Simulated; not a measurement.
ZrS2: band-structure calculation

The run: band-structure calculation of ZrS2 (slab, 3 atoms in the cell). Method and program: DFT PBE+D3(BJ), scalar-relativistic, plane waves, PAW, no spin polarisation.

The structure derives from an entry of the Crystallography Open Database. It belongs to a series of runs on one base structure; here: field of +0.10 V/A along the normal, atoms held. Figures and captions count atoms from 1; the log counts them from 0 in places.

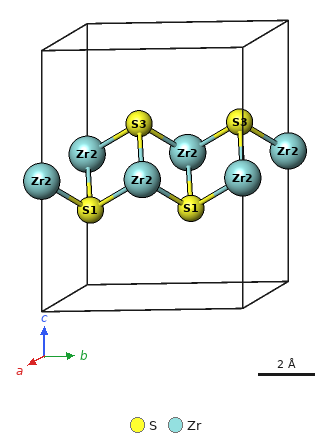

Figure 1. The structure as given in the input (ball-and-stick view of the 1 × 2 repeat of the cell, with the vacuum cut short, seen slightly off an axis; atoms are numbered from 1 in the order of the input). Near neighbours in the crystal (not all of them lie inside the picture): S has 3 Zr at 2.56 Å; Zr has 6 S at 2.56 Å.

The input
```yaml
crystal:
  lattice:
    - [3.6481573382, 0.0, 0.0]
    - [-1.8240786691, 3.1593969319, 0.0]
    - [0.0, 0.0, 31.8428175488]
  atoms:
    - { symbol: S, position: [0.6666666667, 0.3333333333, 0.4541869491] }
    - { symbol: Zr, position: [0.0, 0.0, 0.5] }
    - { symbol: S, position: [0.3333333333, 0.6666666667, 0.5458130509] }
  periodic: [true, true, false]
basis:
  ecutwfc: 420
kpoints:
  mp_grid: { grid: [12, 12, 1] }
  band_path:
    path:
      - [0, 0, 0]
      - [0.5, 0, 0]
      - [0.3333333333333, 0.3333333333333, 0]
      - [0, 0, 0]
    npoints: 8
hamiltonian:
  xc: pbe
  dispersion: d3bj
scf:
  occupations: { method: gaussian, width: 0.02 }
output:
  forces: true
  stress: true
  eigenvalues: true
  write_density: true
  write_potential: true
  elf: true
  volumetric_format: npy
efield:
  axis: 3
  amplitude: 0.1
```

Command:
```bash
dft run input.yaml --threads 1 --pin off --max-ram 2560MiB --backend cpu --events-out ev --progress --plain --runs-dir out
```

Log
```
Engine: dft, aarch64-unknown-linux-gnu
Pseudopotentials: kind: paw
Pseudopotential: S, paw, valence charge 6, recommended cutoff 420 eV (normal), S.paw
Pseudopotential: Zr, paw, valence charge 12, recommended cutoff 420 eV (normal), Zr.paw
Functional definition: PBE
  parameter kappa = 0.804
  parameter beta = 0.06672455060314922
  exchange = pbe_x(kappa = kappa, mu = beta*pi^2/3)
  correlation = pbe_c(beta = beta)
Crystal: 3 atoms, lattice volume = 367.020 Å³
Basis set: ecut = 420 eV, 7091 PW (Γ), exchange–correlation on 50×50×432 points (8 copies of the dense FFT grid, shifted against one another)
Bands: 16, of which v1, the nominal top of the filled ones, is band 12 counted from 1 (11 counted from 0)
Symmetry: 6 space group operations
k-points: 19 of 144 (time reversal used)
Non-local potential: S, projectors of the file, l = 0: 2, l = 1: 2, l = 2: 2
Non-local potential: Zr, projectors of the file, l = 0: 3, l = 1: 2, l = 2: 2, l = 3: 2
PAW form: soft (Blöchl's): semilocal exchange-correlation on the pseudo side does not see the compensation charge
PAW one-centre angular grid: S, 110 points (default); XC on 64 Gauss nodes
PAW one-centre angular grid: Zr, 590 points (default); XC on 64 Gauss nodes
Initial density: superposition of atomic densities (neutral atoms: chi_scale 0, normalization atom, screened)
Initial wavefunctions: pseudopotential atomic-orbital guess
Functional: x = pbe(κ = 0.804, μ = 0.2195149727645171), c = pbe(β = 0.06672455060314922)
SCF iter   1: F=—  HF=-5994.221022 eV  |F-HF|=—  |Δ(HF+E_count)|=         —  Δρ=2.20e-2  dr2=2.85e0  ethr=3.10e-3  p=0.032 e·Å  V_vac-E_F(+/−)=7.74/6.52 eV  ⟨swp⟩=13.4  Hψ=2895  notcnv=0
efield: sawtooth ramp at fractional position 0.7814 (placed from the atoms, in the widest stretch of the axis that holds none; the zero of the levels goes with the place), width 0.4372; the density the first Hamiltonian is built on has a dipole p = 0.032 e·Å; `efield.dipole_correction` is off, so that where the cell repeats along the axis the dipole's images put a field D = 1.57e-2 V/Å through it; the planar-averaged density in the ramp window peaks in size at 1.2e-7 e/Å³
preconditioner: auto → none  [insulator: Δε(μ)=1.993 eV  Ē_g=8.551 eV  σ=0.020 eV  W_gap=1.00  n_scr=16 (ndim 8)  ℏωp=7.8 eV  f_vac=0.775  D(μ)=0.00/eV (n_scr^D=0)  ε∞_Penn≈1.8]
SCF iter   2: F=—  HF=-5993.533123 eV  |F-HF|=—  |Δ(HF+E_count)|=   6.88e-1  Δρ=1.15e-2  dr2=9.01e-1  ethr=3.10e-3  p=0.026 e·Å  V_vac-E_F(+/−)=6.86/5.56 eV  ⟨swp⟩=4.4  Hψ=971  notcnv=0
SCF iter   3: F=—  HF=-5993.434815 eV  |F-HF|=—  |Δ(HF+E_count)|=   9.83e-2  Δρ=6.38e-3  dr2=3.69e-1  ethr=3.10e-3  p=0.040 e·Å  V_vac-E_F(+/−)=6.16/5.07 eV  ⟨swp⟩=3.4  Hψ=684  notcnv=0
SCF iter   4: F=—  HF=-5993.378267 eV  |F-HF|=—  |Δ(HF+E_count)|=   5.65e-2  Δρ=3.34e-3  dr2=6.02e-2  ethr=1.54e-3  p=0.022 e·Å  V_vac-E_F(+/−)=6.51/5.13 eV  ⟨swp⟩=2.4  Hψ=569  notcnv=0
SCF iter   5: F=—  HF=-5993.426040 eV  |F-HF|=—  |Δ(HF+E_count)|=   4.78e-2  Δρ=3.46e-3  dr2=4.62e-1  ethr=2.51e-4  p=0.085 e·Å  V_vac-E_F(+/−)=6.07/5.69 eV  ⟨swp⟩=4.9  Hψ=766  notcnv=0  recentre
SCF iter   6: F=—  HF=-5993.376372 eV  |F-HF|=—  |Δ(HF+E_count)|=   4.97e-2  Δρ=5.25e-4  dr2=2.24e-3  ethr=2.51e-4  p=0.028 e·Å  V_vac-E_F(+/−)=6.47/5.19 eV  ⟨swp⟩=4.1  Hψ=686  notcnv=0
SCF iter   7: F=—  HF=-5993.376255 eV  |F-HF|=—  |Δ(HF+E_count)|=   1.18e-4  Δρ=1.61e-4  dr2=2.04e-4  ethr=9.33e-6  p=0.030 e·Å  V_vac-E_F(+/−)=6.43/5.18 eV  ⟨swp⟩=3.1  Hψ=694  notcnv=0
SCF iter   8: F=—  HF=-5993.376239 eV  |F-HF|=—  |Δ(HF+E_count)|=   1.53e-5  Δρ=6.46e-5  dr2=3.22e-5  ethr=8.52e-7  p=0.030 e·Å  V_vac-E_F(+/−)=6.44/5.19 eV  ⟨swp⟩=3.2  Hψ=593  notcnv=0
SCF iter   9: F=—  HF=-5993.376386 eV  |F-HF|=—  |Δ(HF+E_count)|=   1.46e-4  Δρ=1.71e-5  dr2=1.23e-6  ethr=1.34e-7  p=0.030 e·Å  V_vac-E_F(+/−)=6.44/5.19 eV  ⟨swp⟩=2.9  Hψ=533  notcnv=0
SCF iter  10: F=-5993.376386 eV  HF=-5993.376386 eV  |F-HF|=4.19e-8  |Δ(HF+E_count)|=   2.83e-7  Δρ=3.40e-6  dr2=7.55e-8  ethr=4.17e-10  p=0.030 e·Å  V_vac-E_F(+/−)=6.44/5.19 eV  ⟨swp⟩=15.6  Hψ=3804  notcnv=0
SCF 1 converged in 10 iterations: F = -5993.376386 eV  dr2 = 7.55e-8
  greatest PAW one-centre occupation: 0.995 electrons in one spin orbital (limit 2), on the Zr atom at site 1 (counted from 0), in its partial waves of l = 0
```

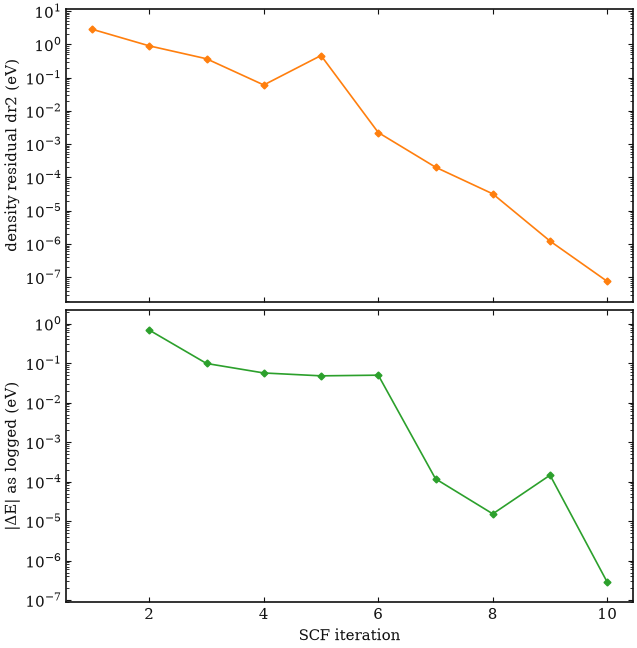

Figure 2. Convergence of the self-consistent field: density residual dr2 and size of the energy change against the SCF iteration. The residual comes down, with one marked jump up, by a factor of about 8, at step 5.

```
NSCF: frozen V_eff on 25 k-points
efield: sawtooth ramp at fractional position 0.7814 (kept from the solve that this one continues, or follows in the run), width 0.4372; the density the first Hamiltonian is built on has a dipole p = 0.030 e·Å; `efield.dipole_correction` is off, so that where the cell repeats along the axis the dipole's images put a field D = 1.49e-2 V/Å through it; the planar-averaged density in the ramp window peaks in size at 2.2e-7 e/Å³
WARN: The input density's exchange-correlation potential varies sharply where the density is thin. Do not read a vacuum level from v_tot or v_xc, or from such a field of the output density. On a cell that repeats whose density bears no net charge and no dipole along the vacuum's axis use v_es (v_loc + v_h of the components); under efield.dipole_correction with no amplitude use v_es + v_field, which holds any external_charges[].barrier, or the levels of the report's work_function block, which leave it out; under a non-zero efield.amplitude the vacuum is tilted and has no level; on a cell that repeats and bears such a dipole with no correction it is tilted too, and efield.dipole_correction with no amplitude gives each side of its ramp a level where efield: is served; in a cell that repeats whose density bears a net charge (total_charge, or a fill off its count) it is curved and has none; of a slab under crystal.periodic whose density bears no net charge use v_es, which has a level on each side, short of where the two are joined; of another it falls or rises all the way out and has none; of a slab beside external_charges read slab_vacuum_level instead, which it has where they leave it neutral. The grid or the basis barely resolves most such structure, and the values can differ between equally converged runs; as a rule a tighter scf.convergence.dr2_threshold does not remove it. Where the density itself ripples (under the LDA too) a higher basis.ecutwfc lessens it. The files hold the spikes' plane waves up to the density's cutoff. Files: v_tot and the like, and their columns of v_z.tsv (output.write_potential); v_xc and the like, and their columns of v_comp_z.tsv (output.write_potential_components); where files of the output density stand in their place, no point of their own thin density is over the threshold below, and this is of outcome.potential() and, of a run that writes arrays (npy), the arrays of these names. Measured: with its Gaussian average of σ = 0.25 Å subtracted twice, the exchange-correlation potential is over 0.1 eV at 138 of the grid points where the equally averaged density (valence and model cores) is under 1e-3 e/Å³, and 0.182 eV at the most among them, at an averaged density of 2.3e-8 e/Å³. See output.write_potential in the manual, Limitations
SCF converged after 10 iterations
Free energy (F): -5993.376386 eV
Harris-Foulkes:  -5993.376386 eV  (|F-HF|=4.19e-8)
Internal energy: -5993.376386 eV  (E = F + TS)
E sigma→0 (E₀):  -5993.376386 eV
Fermi energy:    -5.851706 eV
Dipole field:    D = 0.014843 V/Å  (p = 0.030105 e·Å, saw-weighted)
Work function:   not extracted (applied field tilts the vacuum); planar V_es + V_field profile in the machine report
Levels:          The Fermi level and band energies are counted from a zero that moves with the ramp; work functions are not
--- Per-component energies (eV) ---
  E_band       = -485.146522
  E_kinetic    = 546.667137
  E_local      = -30900.700265  (includes V_loc(G=0)·N_el)
  E_nonlocal   = 134.566220
  E_hartree    = 15095.168429
  E_xc         = -356.795808
  E_vxc        = -366.832889  (∫ρ·V_xc dr)
  E_paw        = -4153.830448  (= ΣΔE_a)
  E_vpaw       = -89.198472  (= ΣTr[D̂ρ^β])
  E_aug_tail   = 0.000027  (compensation charges beyond the density's cutoff)
  E_efield     = -0.003011  (sawtooth field / dipole correction)
  E_vefield    = -0.003011  (∫n·V_field dr)
  E_ewald      = 13642.288060
  E_disp       = -0.736728  (pairwise vdW)
  E_smearing   = -0.000000  (= −TS)
  E_closure    = 0.000000  (closes the sum)
  Σ components = -5993.376386   (vs F -5993.376386, Δ=0.00e0)
--- Forces (eV/Å), atoms counted from 1 ---
  atom   1  S      0.00000000     0.00000000    -0.02068079
  atom   2  Zr     0.00000000    -0.00000000     0.04060363
  atom   3  S      0.00000000    -0.00000000    -0.01985611
  max |Σ_I F_I| component: 6.67e-5 eV/Å
--- 2D stress c σ (N/m, compression-positive) ---
        0.002435       0.000000       0.000000
        0.000000       0.002435       0.000000
        0.000000       0.000000       0.000000
  P = ½ c Tr σ = 0.0024 N/m
--- Band table (eV; the first three rows and the last of 19) ---
  k-point 0: bands = ["-55.2561", "-33.3233", "-33.1662", "-33.1662", "-18.8496", "-17.6941", "-10.1781", "-9.0194", "-9.0194", "-7.2887", "-6.4037", "-6.4037", "-4.7212", "-4.7212", "-3.8308", "-1.1785"]
  k-point 1: bands = ["-55.2547", "-33.3193", "-33.1852", "-33.1702", "-18.7773", "-17.7045", "-10.0877", "-9.1782", "-8.9764", "-7.1165", "-6.8761", "-6.6091", "-4.6528", "-4.4705", "-3.7298", "-1.5382"]
  k-point 2: bands = ["-55.2510", "-33.3082", "-33.2364", "-33.1813", "-18.5764", "-17.7311", "-9.8451", "-9.4456", "-8.8718", "-7.8121", "-6.9773", "-6.8645", "-4.7217", "-3.9831", "-3.4659", "-1.9152"]
  k-point 18: bands = ["-55.2331", "-33.3554", "-33.3553", "-33.2540", "-17.6770", "-17.6591", "-9.6676", "-9.6509", "-9.5159", "-8.2594", "-8.2341", "-7.9889", "-3.9623", "-3.2353", "-3.2326", "-1.0612"]
```

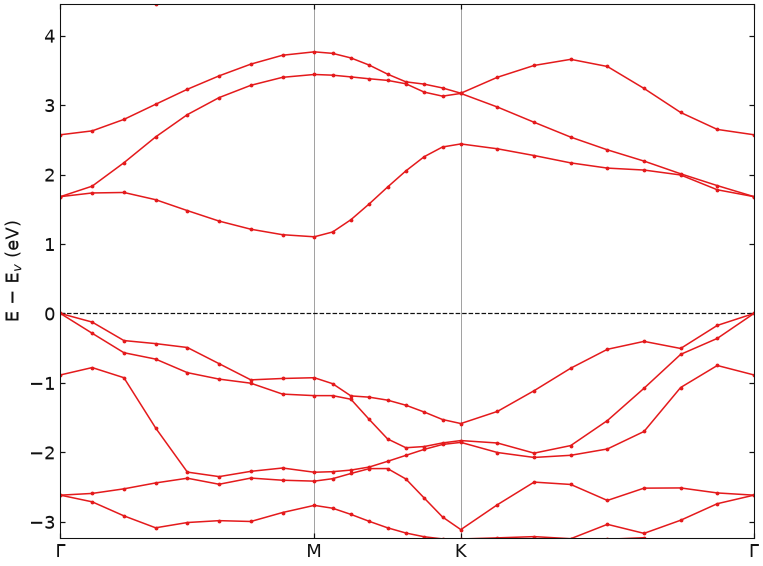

Figure 3. Band structure along Γ–M–K–Γ, with energies from the valence-band top. There is a gap of 1.10 eV on this path, indirect, from Γ to M.

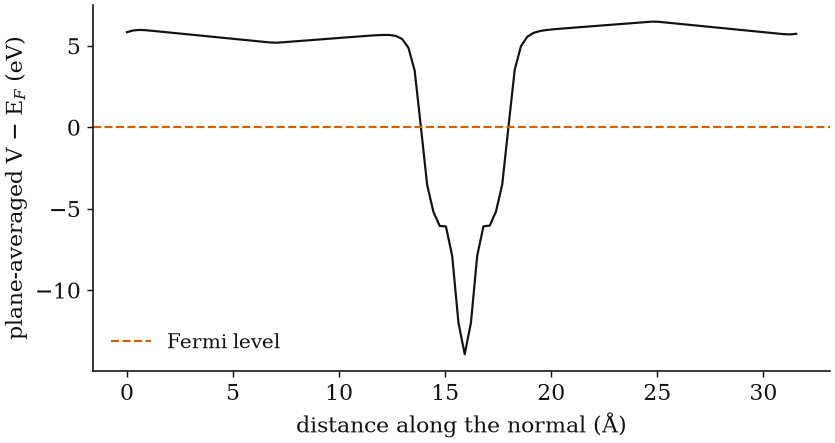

Figure 4. Plane average of the electrostatic potential energy of an electron across the cell, from the Fermi level.

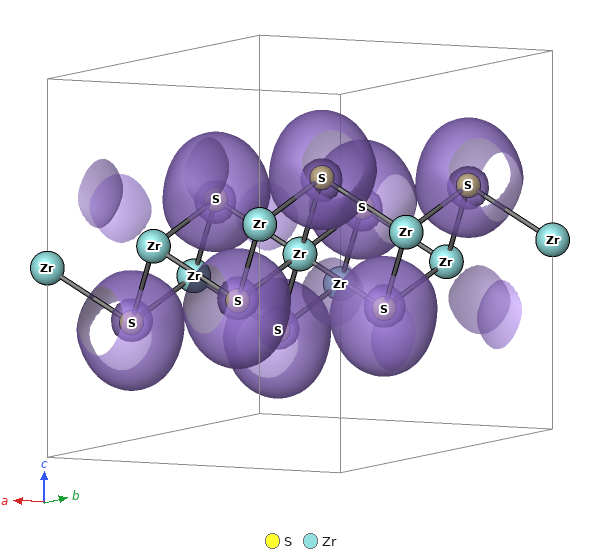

Figure 5. Isosurface of the electron localisation function at 0.65 (purple), seen at an oblique angle. Only the valence region is drawn (cores and ρ < 0.01 e/Å³ removed). Sticks mark near contacts. Counts are for one cell; the picture repeats the cell along the surface.  Values along the shortest contacts: Zr–S (2.56 Å): the ELF is about 0.40 at the midpoint. The fields are those of the smooth PAW valence density.

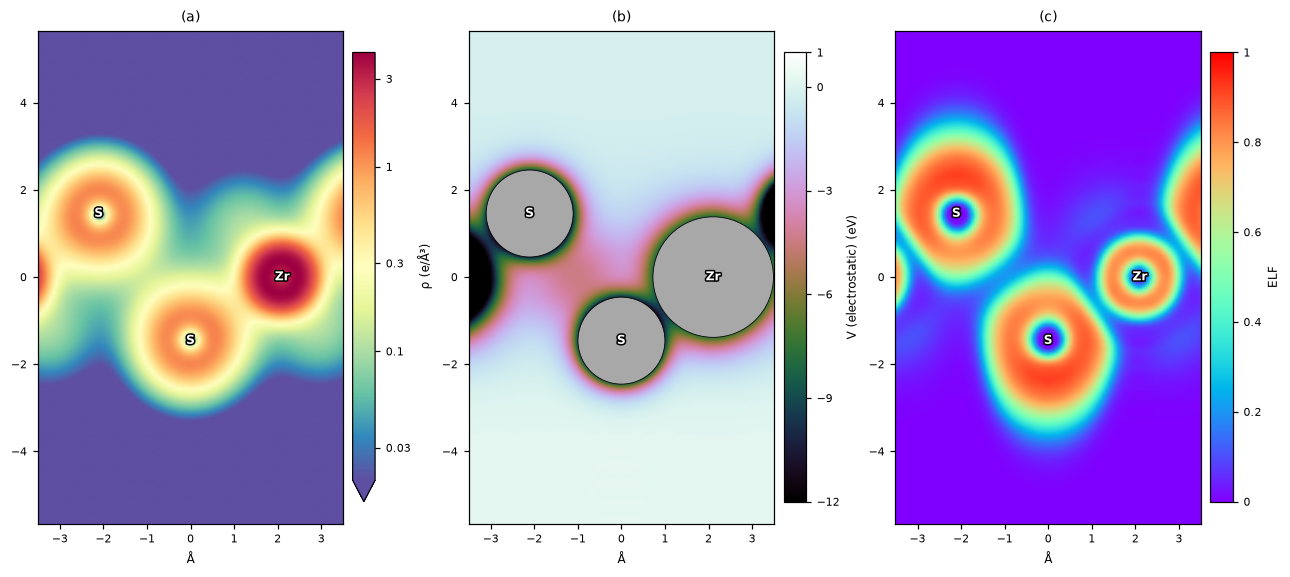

Figure 6. (a) valence pseudo-density; (b) electrostatic potential (local pseudopotential plus Hartree) felt by an electron; (c) electron localisation function on the (110) plane of the calculation cell, a cut from vacuum to vacuum. Grey discs, where drawn, cover atomic cores. Zr–S (2.56 Å): ρ is about 0.44 e/Å³ halfway; the ELF is about 0.40 at the midpoint. The density dies away to nearly zero in the vacuum. The strong features right at Zr lie inside the PAW spheres (semicore, d or f shells) and say nothing about bonding.

Results in brief

| quantity | value |
| --- | --- |
| outcome | converged |
| electrons treated | 24 |
| free energy | −5993.3764 eV |
| Fermi energy | −5.852 eV |
| gap on the k-point mesh | 1.10 eV |
| gap on the band path | 1.10 eV |
| largest force (length of the vector) | 0.041 eV/Å |
| hardware | 1 thread of Arm Neoverse V1, 24 GiB of memory available, shared host |
| wall time | 25 s |
| peak memory | 0.46 GiB |

The program warns: the exchange-correlation potential is rough where the density is thin.
